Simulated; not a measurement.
# AlBFH₅O₂Si: one molecule under many settings

Aim: run AlBFH₅O₂Si under a spread of inputs, and see what each costs and gives.

Method: the settings change from run to run; program: unnamed code, Gaussian basis.

## 1. The relaxed structure

The geometry comes from an earlier relaxation with PBE0-D4 in a triple-zeta def2 set; it is a stationary point, not always the lowest conformer.

SMILES `O[B](O[SiH3])[AlH][F]`, 11 atoms, charge 0, spin multiplicity 1.

Atoms are counted from 1 here; the program's logs count them from 0.

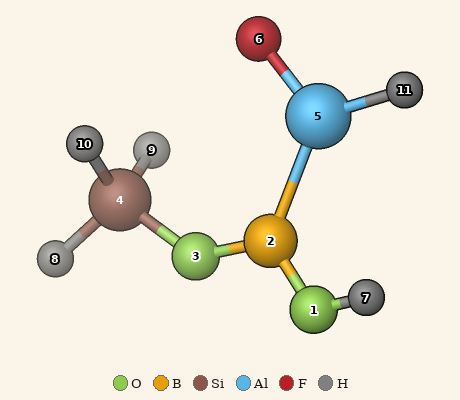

The geometry (oxygen green, boron amber, silicon brown, aluminium blue, fluorine red, hydrogen grey); atoms are numbered from 1 in the order of the file.

## 2. r2SCAN/aug-cc-pVTZ

Set apart from the defaults: atoms shaken by 0.03 Å, a point charge of 1.00 e beside it, D3(BJ) with three-body dispersion, high accuracy.

Input file in.yaml:

```yaml
crystal:
  periodic: [false, false, false]
  atoms:
    - {symbol: O, position_ang: [-1.393299, -0.108502, -2.001840]}
    - {symbol: B, position_ang: [-0.636371, 0.103191, -0.890308]}
    - {symbol: O, position_ang: [0.331916, -0.943163, -0.754576]}
    - {symbol: Si, position_ang: [1.445241, -1.260461, 0.438320]}
    - {symbol: Al, position_ang: [-0.969894, 1.605954, 0.619835]}
    - {symbol: F, position_ang: [0.017686, 1.557105, 1.945717]}
    - {symbol: H, position_ang: [-2.054567, 0.661066, -2.073994]}
    - {symbol: H, position_ang: [2.157248, -2.506697, -0.097608]}
    - {symbol: H, position_ang: [0.807795, -1.562668, 1.704253]}
    - {symbol: H, position_ang: [2.415127, -0.197421, 0.533253]}
    - {symbol: H, position_ang: [-2.005169, 2.775272, 0.529088]}
basis:
  gaussian: {orbitals: aug-cc-pVTZ, point_charges: [{charge: 1.00, position_ang: [6.127, 0.354, -0.075]}]}
hamiltonian: {xc: {name: r2SCAN}, dispersion: d3bjatm}
accuracy: high
```

Started as:

```
dft run in.yaml --threads 4 --pin off --events-out ev --progress --plain --max-ram 10444MiB
```

The program printed:

```text
Functional definition: r2SCAN
  name "r2SCAN"
  cite "Furness, Kaplan, Ning, Perdew & Sun, J. Phys. Chem. Lett. 11, 8208 (2020) doi:10.1021/acs.jpclett.0c02405"
  cite "Furness, Kaplan, Ning, Perdew & Sun, J. Phys. Chem. Lett. 11, 9248 (2020) doi:10.1021/acs.jpclett.0c03077"
  parent r2scan
  parameter k0 = 0.174
  parameter k1 = 0.065
  parameter a1 = 4.9479
  exchange = r2scan_x(k0 = k0, k1 = k1, a1 = a1)
  correlation = r2scan_c
6210 factors; integrals over basis functions are off by at most 5.3e-9 eV
mean field evaluation 1: about -22035.1192 eV, gradient 8.5e1 eV
mean field evaluation 2: about -21925.2893 eV, gradient 2.2e2 eV
mean field evaluation 4: about -22046.0327 eV, gradient 2.4e1 eV
mean field evaluation 8: about -22046.8578 eV, gradient 6.5e-1 eV
mean field evaluation 16: about -22046.8610 eV, gradient 2.6e-4 eV
mean field -22046.86104622 eV, -810.2071995493 hartree, gradient 3.8e-8 eV, S^2 0.000000; 0 other end points of the search recorded, 0 dependent functions left out
reference -22046.86104894 eV, -810.2071996494 hartree; 31, 31 occupied and 368, 368 virtual orbitals, 6210 factors
Total energy: -22046.92626280 eV, -810.2095962145 hartree
```

Run time: 30 s. Hardware: 4 threads, shared host; peak memory 5.7 GiB.

## 3. RPBE/def2-SVP

This run has atoms shaken by 0.03 Å, the search for lower states set to light.

Input file in.yaml:

```yaml
crystal:
  periodic: [false, false, false]
  atoms:
    - {symbol: O, position_ang: [-1.346820, 0.000084, -1.998229]}
    - {symbol: B, position_ang: [-0.695429, 0.043143, -0.882735]}
    - {symbol: O, position_ang: [0.300256, -0.925186, -0.674636]}
    - {symbol: Si, position_ang: [1.481511, -1.360607, 0.396786]}
    - {symbol: Al, position_ang: [-1.051509, 1.549433, 0.675404]}
    - {symbol: F, position_ang: [0.057567, 1.577436, 1.961073]}
    - {symbol: H, position_ang: [-2.056753, 0.564803, -2.132665]}
    - {symbol: H, position_ang: [2.209015, -2.504518, -0.069373]}
    - {symbol: H, position_ang: [0.803780, -1.609978, 1.722094]}
    - {symbol: H, position_ang: [2.414492, -0.250726, 0.491845]}
    - {symbol: H, position_ang: [-2.062249, 2.721585, 0.543044]}
basis:
  gaussian: {orbitals: def2-SVP}
hamiltonian: {xc: {name: RPBE}}
scf: {lower_state_search: light}
output: {forces: true}
```

The command is unchanged.

The program printed:

```text
Functional definition: RPBE
  name "RPBE"
  cite "Hammer, Hansen & Nørskov, Phys. Rev. B 59, 7413 (1999) doi:10.1103/PhysRevB.59.7413"
  cite "Perdew, Burke & Ernzerhof, Phys. Rev. Lett. 77, 3865 (1996) doi:10.1103/PhysRevLett.77.3865"
  parameter kappa = 0.804
  parameter beta = 0.06672455060314922
  exchange = rpbe_x(kappa = kappa, mu = beta*pi^2/3)
  correlation = pbe_c(beta = beta)
1267 factors; their error is unknown
mean field evaluation 1: about -22024.5668 eV, gradient 7.7e1 eV
mean field evaluation 2: about -21948.7973 eV, gradient 2.0e2 eV
mean field evaluation 4: about -22034.6128 eV, gradient 1.9e1 eV
mean field evaluation 8: about -22035.2655 eV, gradient 8.8e-2 eV
mean field evaluation 16: about -22035.1911 eV, gradient 3.9e-5 eV
mean field -22035.19111905 eV, -809.7783376359 hartree, gradient 3.9e-5 eV, S^2 0.000000; 0 other end points of the search recorded, 0 dependent functions left out
the calculation of the forces begins
reference -22035.19116485 eV, -809.7783393193 hartree; 31, 31 occupied and 86, 86 virtual orbitals, 1267 factors
Total energy: -22035.19116485 eV, -809.7783393193 hartree
Atom 0 at    -1.346820     0.000084    -1.998229 Å, force     0.607024    -2.401676    -3.013940 eV/Å
Atom 1 at    -0.695429     0.043143    -0.882735 Å, force     2.197943    -0.196102     3.794077 eV/Å
Atom 2 at     0.300256    -0.925186    -0.674636 Å, force    -1.235471     0.521533    -1.225979 eV/Å
Atom 3 at     1.481511    -1.360607     0.396786 Å, force    -0.702102     0.576403     1.131148 eV/Å
Atom 4 at    -1.051509     1.549433     0.675404 Å, force     0.677579    -0.570573    -0.388198 eV/Å
Atom 5 at     0.057567     1.577436     1.961073 Å, force    -0.095026     0.030167     0.117100 eV/Å
Atom 6 at    -2.056753     0.564803    -2.132665 Å, force    -2.357931     2.068948    -0.355501 eV/Å
Atom 7 at     2.209015    -2.504518    -0.069373 Å, force     0.511544    -1.192117    -0.466220 eV/Å
Atom 8 at     0.803780    -1.609978     1.722094 Å, force     0.212752    -0.150833     0.034247 eV/Å
Atom 9 at     2.414492    -0.250726     0.491845 Å, force     0.740407     0.708983     0.221595 eV/Å
Atom 10 at    -2.062249     2.721585     0.543044 Å, force    -0.556719     0.605268     0.151671 eV/Å
Dipole moment:    -0.362081     0.038596    -0.245837 e Å
```

Wall time 0.7 s (4 threads, shared host).

Largest force 4.389 eV/Å, dipole 2.11 D.

## 4. PBE0/def2-mTZVP

Set apart from the defaults: D3(BJ) with three-body dispersion.

Input file in.yaml:

```yaml
crystal:
  periodic: [false, false, false]
  atoms:
    - {symbol: O, position_ang: [-1.384146, -0.044660, -2.006540]}
    - {symbol: B, position_ang: [-0.642560, 0.033226, -0.865236]}
    - {symbol: O, position_ang: [0.303313, -0.928398, -0.723579]}
    - {symbol: Si, position_ang: [1.443903, -1.317844, 0.405638]}
    - {symbol: Al, position_ang: [-0.955729, 1.584120, 0.612209]}
    - {symbol: F, position_ang: [0.028198, 1.550234, 1.944886]}
    - {symbol: H, position_ang: [-2.047056, 0.642545, -2.089412]}
    - {symbol: H, position_ang: [2.140937, -2.526570, -0.089970]}
    - {symbol: H, position_ang: [0.793314, -1.606023, 1.707992]}
    - {symbol: H, position_ang: [2.410326, -0.202087, 0.558743]}
    - {symbol: H, position_ang: [-2.025001, 2.758456, 0.565866]}
basis:
  gaussian: {orbitals: def2-mTZVP}
hamiltonian: {xc: {name: PBE0}, dispersion: d3bjatm}
```

Same command.

The program printed:

```text
Functional definition: PBE0
  name "PBE0"
  cite "Adamo & Barone, J. Chem. Phys. 110, 6158 (1999) doi:10.1063/1.478522"
  cite "Perdew, Burke & Ernzerhof, Phys. Rev. Lett. 77, 3865 (1996) doi:10.1103/PhysRevLett.77.3865"
  parent pbe
  parameter a = 0.25
  parameter kappa = 0.804
  parameter beta = 0.06672455060314922
  exchange = (1 - a)*pbe_x(kappa = kappa, mu = beta*pi^2/3) + a*exact_x
  correlation = pbe_c(beta = beta)
1315 factors; their error is unknown
mean field evaluation 1: about -22027.3265 eV, gradient 7.7e1 eV
mean field evaluation 2: about -22006.4778 eV, gradient 1.3e2 eV
mean field evaluation 4: about -22036.6310 eV, gradient 4.8e0 eV
mean field evaluation 8: about -22036.6705 eV, gradient 3.1e-1 eV
mean field evaluation 16: about -22036.8027 eV, gradient 1.1e-4 eV
mean field -22036.80265760 eV, -809.8375605855 hartree, gradient 1.1e-5 eV, S^2 0.000000; 0 other end points of the search recorded, 0 dependent functions left out
reference -22036.80269758 eV, -809.8375620547 hartree; 31, 31 occupied and 114, 114 virtual orbitals, 1315 factors
Total energy: -22037.00508185 eV, -809.8449995395 hartree
```

Wall time 0.9 s (4 threads, shared host).

## 5. B2PLYP/def2-mTZVP

This run has relativity set to none, high accuracy.

Edit in.yaml of step 4 so:

```diff
@@ -16,2 +16,4 @@
   gaussian: {orbitals: def2-mTZVP}
-hamiltonian: {xc: {name: PBE0}, dispersion: d3bjatm}
+hamiltonian: {xc: {name: B2PLYP}, pseudopotentials: {relativity: none}}
+accuracy: high
+output: {forces: true}
```

The command is unchanged.

The program printed:

```text
Functional definition: B2PLYP
  name "B2PLYP"
  cite "Grimme, J. Chem. Phys. 124, 034108 (2006) doi:10.1063/1.2148954"
  cite "Becke, Phys. Rev. A 38, 3098 (1988) doi:10.1103/PhysRevA.38.3098"
  cite "Lee, Yang & Parr, Phys. Rev. B 37, 785 (1988) doi:10.1103/PhysRevB.37.785"
  parameter a = 0.53
  parameter c = 0.27
  exchange = (1 - a)*b88_x + a*exact_x
  correlation = (1 - c)*lyp_c + c*(mp2_os + mp2_ss)
2920 factors; integrals over basis functions are off by at most 2.5e-8 eV
mean field evaluation 1: about -22022.9573 eV, gradient 7.0e1 eV
mean field evaluation 2: about -22023.3597 eV, gradient 7.0e1 eV
mean field evaluation 4: about -22031.1568 eV, gradient 3.7e0 eV
mean field evaluation 8: about -22031.2195 eV, gradient 6.6e-1 eV
mean field evaluation 16: about -22031.2203 eV, gradient 9.3e-5 eV
mean field -22031.22025449 eV, -809.6324110552 hartree, gradient 3.3e-8 eV, S^2 0.000000; 0 other end points of the search recorded, 0 dependent functions left out
14 core orbitals not correlated: weight in the atoms' cores, before any rotation towards them, 1.000 or more for the frozen orbitals, at most 0.000 for the correlated occupied ones
reference -22031.22028665 eV, -809.6324122371 hartree; 17, 17 occupied and 114, 114 virtual orbitals, 2920 factors
second order -26.86326781 eV of doubles, -0.00000000 eV of singles
the calculation of the forces begins
Total energy: -22038.47336896 eV, -809.8989580956 hartree
Atom 0 at    -1.384146    -0.044660    -2.006540 Å, force     0.052104    -0.251659    -0.238449 eV/Å
Atom 1 at    -0.642560     0.033226    -0.865236 Å, force    -0.005059     0.224445     0.269793 eV/Å
Atom 2 at     0.303313    -0.928398    -0.723579 Å, force    -0.107569    -0.074562    -0.243465 eV/Å
Atom 3 at     1.443903    -1.317844     0.405638 Å, force     0.413990    -0.181563     0.360283 eV/Å
Atom 4 at    -0.955729     1.584120     0.612209 Å, force    -0.241895     0.096264    -0.220572 eV/Å
Atom 5 at     0.028198     1.550234     1.944886 Å, force     0.162058    -0.006017     0.219226 eV/Å
Atom 6 at    -2.047056     0.642545    -2.089412 Å, force    -0.249992     0.227081    -0.070736 eV/Å
Atom 7 at     2.140937    -2.526570    -0.089970 Å, force    -0.055272     0.097340     0.040572 eV/Å
Atom 8 at     0.793314    -1.606023     1.707992 Å, force     0.055445     0.016835    -0.106591 eV/Å
Atom 9 at     2.410326    -0.202087     0.558743 Å, force    -0.073566    -0.095187    -0.014830 eV/Å
Atom 10 at    -2.025001     2.758456     0.565866 Å, force     0.049755    -0.052976     0.004768 eV/Å
Dipole moment:    -0.235673     0.143404    -0.151364 e Å
```

It took 12 s on 4 threads, shared host; peak memory 0.78 GiB.

Largest force 0.578 eV/Å, dipole 1.51 D.

## 6. HF/6-31G*

Set apart from the defaults: charge +1, multiplicity 2, atoms shaken by 0.03 Å, finite nuclei, a point charge of 2.00 e beside it, the search for lower states set to light.

Input file in.yaml:

```yaml
crystal:
  periodic: [false, false, false]
  atoms:
    - {symbol: O, position_ang: [-1.423422, -0.108380, -2.057629]}
    - {symbol: B, position_ang: [-0.573950, 0.002981, -0.906564]}
    - {symbol: O, position_ang: [0.307904, -0.959972, -0.696627]}
    - {symbol: Si, position_ang: [1.467536, -1.344821, 0.449673]}
    - {symbol: Al, position_ang: [-0.980945, 1.597625, 0.640084]}
    - {symbol: F, position_ang: [-0.008541, 1.549556, 1.874550]}
    - {symbol: H, position_ang: [-2.041751, 0.632385, -2.157861]}
    - {symbol: H, position_ang: [2.220127, -2.566106, -0.122077]}
    - {symbol: H, position_ang: [0.742146, -1.573057, 1.691148]}
    - {symbol: H, position_ang: [2.465024, -0.170785, 0.554204]}
    - {symbol: H, position_ang: [-2.024443, 2.744667, 0.579109]}
basis:
  gaussian: {orbitals: "6-31G*", nuclear_model: gaussian, point_charges: [{charge: 2.00, position_ang: [6.046, -0.433, -0.137]}]}
total_charge: 1
magnetization: {spin_polarized: true, initial_magnetization: 1}
hamiltonian: {xc: {name: HF}}
scf: {lower_state_search: light}
output: {forces: true}
```

Launched as before.

The program printed:

```text
Functional definition: HF
  name "HF"
  cite "Fock, Z. Phys. 61, 126 (1930) doi:10.1007/BF01340294"
  parent pbe
  exchange = exact_x
  correlation = 0
1008 factors; integrals over basis functions are off by at most 8.6e-4 eV
mean field evaluation 1: about -21957.2181 eV, gradient 5.0e1 eV
mean field evaluation 2: about -21957.2803 eV, gradient 5.0e1 eV
mean field evaluation 4: about -21967.2087 eV, gradient 3.4e0 eV
mean field evaluation 8: about -21967.3934 eV, gradient 3.2e-1 eV
mean field evaluation 16: about -21957.6212 eV, gradient 4.5e1 eV
mean field evaluation 32: about -21946.5719 eV, gradient 5.0e1 eV
mean field -21967.39973680 eV, -807.2870502890 hartree, gradient 4.7e-5 eV, S^2 0.775525; 1 other end points of the search recorded, 0 dependent functions left out
the calculation of the forces begins
reference -21967.39973680 eV, -807.2870502890 hartree; 31, 30 occupied and 77, 78 virtual orbitals, 1008 factors
Total energy: -21967.39973680 eV, -807.2870502890 hartree
Atom 0 at    -1.423422    -0.108380    -2.057629 Å, force     1.736663     2.557949     4.220084 eV/Å
Atom 1 at    -0.573950     0.002981    -0.906564 Å, force    -1.821856    -4.111288    -5.636664 eV/Å
Atom 2 at     0.307904    -0.959972    -0.696627 Å, force    -0.160135     2.194359     0.875147 eV/Å
Atom 3 at     1.467536    -1.344821     0.449673 Å, force     0.820944    -1.270219    -0.353646 eV/Å
Atom 4 at    -0.980945     1.597625     0.640084 Å, force    -1.672081     1.781363     0.399039 eV/Å
Atom 5 at    -0.008541     1.549556     1.874550 Å, force     1.597322    -0.748260     1.020479 eV/Å
Atom 6 at    -2.041751     0.632385    -2.157861 Å, force     0.203098    -0.885982    -0.509114 eV/Å
Atom 7 at     2.220127    -2.566106    -0.122077 Å, force    -0.586360     1.267962     0.641915 eV/Å
Atom 8 at     0.742146    -1.573057     1.691148 Å, force     0.294947     0.039403     0.127694 eV/Å
Atom 9 at     2.465024    -0.170785     0.554204 Å, force    -0.463161    -0.738202    -0.144368 eV/Å
Atom 10 at    -2.024443     2.744667     0.579109 Å, force    -0.377451    -0.073173    -0.640851 eV/Å
Dipole moment:    -1.223401     0.761189    -0.152188 e Å
```

It took 1.1 s on 4 threads, shared host.

Largest force 7.211 eV/Å, ⟨S²⟩ 0.776.

## 7. SVWN5/aug-cc-pVDZ

Options: atoms shaken by 0.15 Å.

Input file in.yaml:

```yaml
crystal:
  periodic: [false, false, false]
  atoms:
    - {symbol: O, position_ang: [-1.759058, 0.037124, -1.981007]}
    - {symbol: B, position_ang: [-0.662054, -0.070745, -0.840351]}
    - {symbol: O, position_ang: [0.360685, -0.732792, -0.722711]}
    - {symbol: Si, position_ang: [1.282130, -1.354556, 0.271671]}
    - {symbol: Al, position_ang: [-0.931718, 1.785801, 0.625421]}
    - {symbol: F, position_ang: [0.162133, 1.467900, 2.298633]}
    - {symbol: H, position_ang: [-2.113484, 0.612893, -2.272102]}
    - {symbol: H, position_ang: [2.184085, -2.514361, 0.141685]}
    - {symbol: H, position_ang: [0.873591, -1.465382, 1.270444]}
    - {symbol: H, position_ang: [2.667239, -0.041097, 0.764451]}
    - {symbol: H, position_ang: [-2.197661, 2.856608, 0.405492]}
basis:
  gaussian: {orbitals: aug-cc-pVDZ}
hamiltonian: {xc: {name: SVWN5}}
output: {forces: true}
```

Same command.

The program printed:

```text
Functional definition: SVWN5
  name "SVWN5"
  cite "Dirac, Proc. Camb. Phil. Soc. 26, 376 (1930) doi:10.1017/S0305004100016108"
  cite "Slater, Phys. Rev. 81, 385 (1951) doi:10.1103/PhysRev.81.385"
  cite "Vosko, Wilk & Nusair, Can. J. Phys. 58, 1200 (1980) doi:10.1139/p80-159"
  exchange = slater_x
  correlation = vwn5_c
1694 factors; their error is unknown
mean field evaluation 1: about -21906.3892 eV, gradient 9.8e1 eV
mean field evaluation 2: about -21734.0354 eV, gradient 2.5e2 eV
mean field evaluation 4: about -21921.2113 eV, gradient 3.7e1 eV
mean field evaluation 8: about -21923.6964 eV, gradient 1.0e0 eV
mean field evaluation 16: about -21923.6230 eV, gradient 7.9e-4 eV
mean field -21923.62303300 eV, -805.6782860973 hartree, gradient 5.6e-5 eV, S^2 0.000000; 0 other end points of the search recorded, 0 dependent functions left out
the calculation of the forces begins
reference -21923.62313145 eV, -805.6782897153 hartree; 31, 31 occupied and 160, 160 virtual orbitals, 1694 factors
Total energy: -21923.62313145 eV, -805.6782897153 hartree
Atom 0 at    -1.759058     0.037124    -1.981007 Å, force    17.463395   -24.705221    13.729005 eV/Å
Atom 1 at    -0.662054    -0.070745    -0.840351 Å, force    -8.442978     7.396188    -2.408180 eV/Å
Atom 2 at     0.360685    -0.732792    -0.722711 Å, force    -1.063061    -1.194963    -6.509344 eV/Å
Atom 3 at     1.282130    -1.354556     0.271671 Å, force    15.648456     0.888790    -8.363763 eV/Å
Atom 4 at    -0.931718     1.785801     0.625421 Å, force     1.104153    -1.795142     1.811681 eV/Å
Atom 5 at     0.162133     1.467900     2.298633 Å, force    -1.966450     0.774832    -2.891152 eV/Å
Atom 6 at    -2.113484     0.612893    -2.272102 Å, force   -13.598493    23.005809   -10.550399 eV/Å
Atom 7 at     2.184085    -2.514361     0.141685 Å, force    -0.007318    -0.577975    -1.132296 eV/Å
Atom 8 at     0.873591    -1.465382     1.270444 Å, force    -7.818176    -1.884727    16.971561 eV/Å
Atom 9 at     2.667239    -0.041097     0.764451 Å, force    -2.029379    -1.760379    -1.011674 eV/Å
Atom 10 at    -2.197661     2.856608     0.405492 Å, force     0.709851    -0.147213     0.354561 eV/Å
Dipole moment:    -0.269650    -0.088328    -0.537523 e Å
```

It took 1.4 s on 4 threads, shared host.

Largest force 33.224 eV/Å, dipole 2.92 D.

## 8. rPW86-PBE/STO-3G

Set apart from the defaults: atoms shaken by 0.08 Å, high accuracy.

Input file in.yaml:

```yaml
crystal:
  periodic: [false, false, false]
  atoms:
    - {symbol: O, position_ang: [-1.422381, 0.190058, -1.998076]}
    - {symbol: B, position_ang: [-0.683259, 0.112188, -0.752343]}
    - {symbol: O, position_ang: [0.299772, -0.879685, -0.818835]}
    - {symbol: Si, position_ang: [1.357282, -1.330067, 0.358766]}
    - {symbol: Al, position_ang: [-0.827394, 1.470089, 0.467457]}
    - {symbol: F, position_ang: [-0.010897, 1.669618, 1.946342]}
    - {symbol: H, position_ang: [-2.010652, 0.532589, -2.105454]}
    - {symbol: H, position_ang: [2.123644, -2.479967, -0.187238]}
    - {symbol: H, position_ang: [0.807283, -1.591847, 1.786938]}
    - {symbol: H, position_ang: [2.337055, -0.227232, 0.511699]}
    - {symbol: H, position_ang: [-2.102840, 2.782551, 0.521953]}
basis:
  gaussian: {orbitals: STO-3G}
hamiltonian: {xc: {name: rPW86-PBE}}
accuracy: high
```

Launched as before.

The program printed:

```text
Functional definition: rPW86-PBE
  name "rPW86-PBE"
  cite "Murray, Lee & Langreth, J. Chem. Theory Comput. 5, 2754 (2009) doi:10.1021/ct900365q"
  cite "Perdew, Burke & Ernzerhof, Phys. Rev. Lett. 77, 3865 (1996) doi:10.1103/PhysRevLett.77.3865"
  parent pbe
  exchange = rpw86_x
  correlation = pbe_c
907 factors; integrals over basis functions are off by at most 2.1e-8 eV
mean field evaluation 1: about -21785.0338 eV, gradient 3.9e1 eV
mean field evaluation 2: about -21749.3203 eV, gradient 1.2e2 eV
mean field evaluation 4: about -21790.1069 eV, gradient 1.1e1 eV
mean field evaluation 8: about -21790.5431 eV, gradient 9.6e-2 eV
mean field evaluation 16: about -21790.4158 eV, gradient 1.2e-5 eV
mean field -21790.41580800 eV, -800.7830108698 hartree, gradient 3.5e-8 eV, S^2 0.000000; 0 other end points of the search recorded, 0 dependent functions left out
reference -21790.41581908 eV, -800.7830112769 hartree; 31, 31 occupied and 12, 12 virtual orbitals, 907 factors
Total energy: -21790.41581908 eV, -800.7830112769 hartree
```

It took 2 s on 4 threads, shared host.

(Continued in part 2 of 2.)
